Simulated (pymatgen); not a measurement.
# CuNi₃ seen with X-rays and with neutrons

CuNi₃, tetragonal, space group I4/mmm (No. 139), with a = 3.512 Å and c = 6.938 Å (computed by DFT). The two patterns below are simulations from the same structure, for Mo Kα₁ radiation (0.7093 Å) and neutrons of 1 Å (without magnetic scattering). The axis d doesn’t depend on the wavelength, so lines of the same planes stand at the same place.

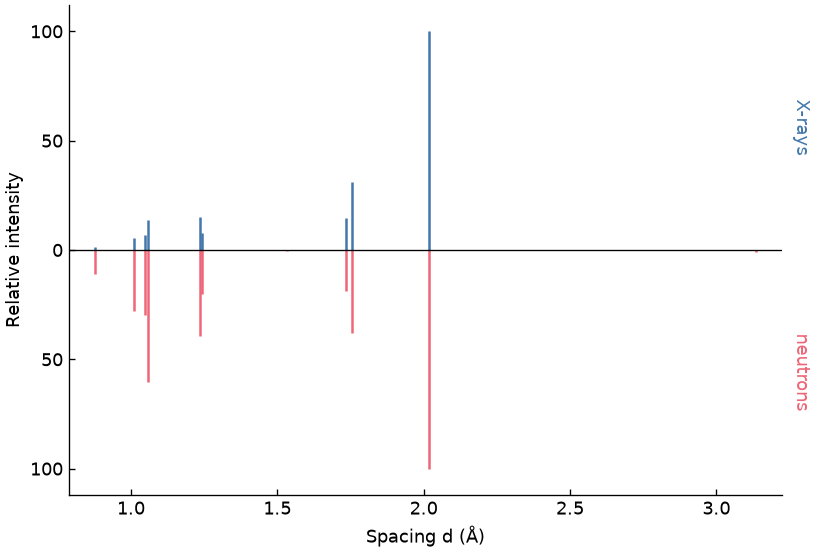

(112), at d = 2.019 Å, is the strongest line with both in the range shown. (312) goes from 14 % with X-rays to 60 % with neutrons. X-rays scatter from electrons, so Cu with 29 of them outweighs Ni with 28, and the atoms' scattering falls off towards small d. Neutrons scatter from nuclei, without such a fall-off, and with scattering lengths that have nothing to do with the number of electrons: 7.7 fm for Cu and 10.3 fm for Ni. The X-ray pattern was computed with B factors of 1.3 to 1.6 Å², the neutron pattern with the atoms at rest. Both patterns are scaled to their strongest line in the range shown; lines under about 1 % are missing. The structure is taken as given: this run doesn't tell whether it is the form that the compound takes at room conditions.

What the underlying runs cost (pymatgen, CuNi3), all on 1 thread of Arm Neoverse V1, shared host:

| run | wall time |
| --- | --- |
| X-ray powder pattern | 1.5 s |
| neutron powder pattern | 1.5 s |
